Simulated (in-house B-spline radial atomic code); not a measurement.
**Am³⁺: excited configurations**

Aim: the energies of several excited configurations of Am³⁺ above a reference configuration, each from its own self-consistent run.

Method: Dirac-Hartree-Fock, average of configuration, Fermi nucleus, basis-set limit. Code: in-house B-spline radial atomic code version 1.

## 1. The system

```
element       : americium (Z = 95)
charge        : +3
electrons     : 92
configuration : [Rn] 5f6
Hamiltonian   : Dirac-Coulomb
nucleus       : Fermi, rms radius 5.905 fm
```

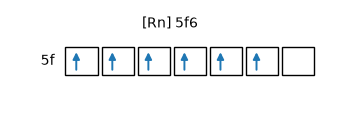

Outer shells as boxes.

The boxes draw the filling by Hund's rule, which heavy ions in jj coupling don't follow; these runs average over all states of the configuration.

Input settings:

```ini
Z = 95
electrons = 92.0
configuration = [Rn] 5f6
hamiltonian = dirac
method = hf
spin_polarised = False
nucleus = fermi
rms_radius = 5.9048
mass_number = 243
atomic_mass = 243.061379889
speed_of_light = 137.035999084
```

From the earlier run of the reference: total energy -30480.401022 hartree. Levels, eight at most:

| orbital | occupation | energy (eV) | <r> (bohr) |
| --- | --- | --- | --- |
| 5p3/2 | 4 | -272.95 | 0.7295 |
| 5d3/2 | 4 | -162.01 | 0.8107 |
| 5d5/2 | 6 | -151.40 | 0.8380 |
| 6s1/2 | 2 | -88.119 | 1.394 |
| 6p1/2 | 2 | -63.999 | 1.529 |
| 6p3/2 | 4 | -51.518 | 1.746 |
| 5f5/2 | 2.57143 | -36.711 | 1.211 |
| 5f7/2 | 3.42857 | -35.493 | 1.242 |

## 2. Configuration [Rn] 5f5 8f1

Input settings:

```ini
Z = 95
electrons = 92.0
configuration = [Rn] 5f5 8f1
hamiltonian = dirac
method = hf
spin_polarised = False
nucleus = fermi
rms_radius = 5.9048
mass_number = 243
atomic_mass = 243.061379889
speed_of_light = 137.035999084
```

## 3. Run with [Rn] 5f5 8p1

Settings: those of step 2 with these lines changed.

```diff
@@ -2,3 +2,3 @@
 electrons = 92.0
-configuration = [Rn] 5f5 8f1
+configuration = [Rn] 5f5 8p1
 hamiltonian = dirac
```

## 4. Run with [Xe] 4f13 5d10 5f6 6s2 6p6 8s1

Settings: those of step 3 with these lines changed.

```diff
@@ -2,3 +2,3 @@
 electrons = 92.0
-configuration = [Rn] 5f5 8p1
+configuration = [Xe] 4f13 5d10 5f6 6s2 6p6 8s1
 hamiltonian = dirac
```

## 5. Run with [Rn] 5f5 9g1

Settings: those of step 4 with these lines changed.

```diff
@@ -2,3 +2,3 @@
 electrons = 92.0
-configuration = [Xe] 4f13 5d10 5f6 6s2 6p6 8s1
+configuration = [Rn] 5f5 9g1
 hamiltonian = dirac
```

## 6. [Xe] 4f13 5d10 5f6 6s2 6p6 10d1

Settings: those of step 5 with these lines changed.

```diff
@@ -2,3 +2,3 @@
 electrons = 92.0
-configuration = [Rn] 5f5 9g1
+configuration = [Xe] 4f13 5d10 5f6 6s2 6p6 10d1
 hamiltonian = dirac
```

## 7. Run with [Rn] 5f5 5g1

Settings: those of step 6 with these lines changed.

```diff
@@ -2,3 +2,3 @@
 electrons = 92.0
-configuration = [Xe] 4f13 5d10 5f6 6s2 6p6 10d1
+configuration = [Rn] 5f5 5g1
 hamiltonian = dirac
```

Before running: How far above the reference does each configuration lie (order and size, in eV)?

**Answer**, as computed:

| net move | configuration | energy above the reference (eV) | with Breit, QED, recoil (eV) | largest <r> (bohr) |
| --- | --- | --- | --- | --- |
| 5f → 8p | [Rn] 5f5 8p1 | 21.769 | 21.914 | 6.92 |
| 5f → 5g | [Rn] 5f5 5g1 | 24.921 | 25.058 | 6.81 |
| 5f → 8f | [Rn] 5f5 8f1 | 27.821 | 27.956 | 12.6 |
| 5f → 9g | [Rn] 5f5 9g1 | 30.958 | 31.095 | 27.7 |
| 4f → 8s | [Xe] 4f13 5d10 5f6 6s2 6p6 8s1 | 474.64 | 475.01 | 5.76 |
| 4f → 10d | [Xe] 4f13 5d10 5f6 6s2 6p6 10d1 | 484.66 | 485.01 | 17.8 |

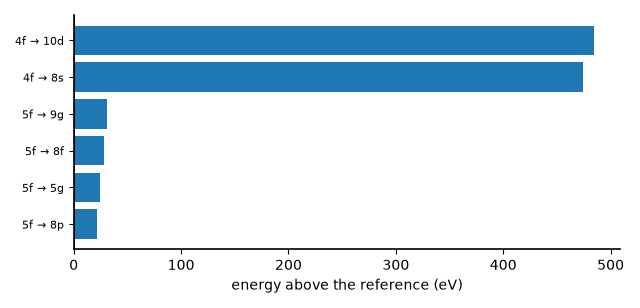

The configurations in order of energy, labelled by the net move of electrons.

Quantum defects of the promoted electron, δ = n − ζ/√(−2ε) with ζ = 4 and ε its orbital energy in hartree:

| promotion | δ |
| --- | --- |
| 5f → 8p | 3.722 |
| 5f → 8f | 1.896 |
| 5f → 9g | 0.026 |
| 4f → 8s | 4.121 |
| 4f → 10d | 3.005 |

What this shows: At the bottom stands 5f → 8p (21.769 eV), at the top 4f → 10d (484.66 eV). Koopmans' estimate of the ionisation threshold is 35.493 eV; 2 configurations exceed it by over 2 % and could autoionise. Of those tabulated, the defect is largest for 8s (4.12) and least for 9g (0.03): low angular momentum penetrates the core, high angular momentum stays outside it. Two partly filled shells share a symmetry and can mix in the average, which may lower the energy, for: 5f → 8f; 4f → 8s; 4f → 10d. These are averages over configurations, without correlation, not spectroscopic levels.

Run times: 7 timed runs behind this needed 1.7 to 4.1 s of wall time each (median 1.9 s), on one thread (processor not recorded).
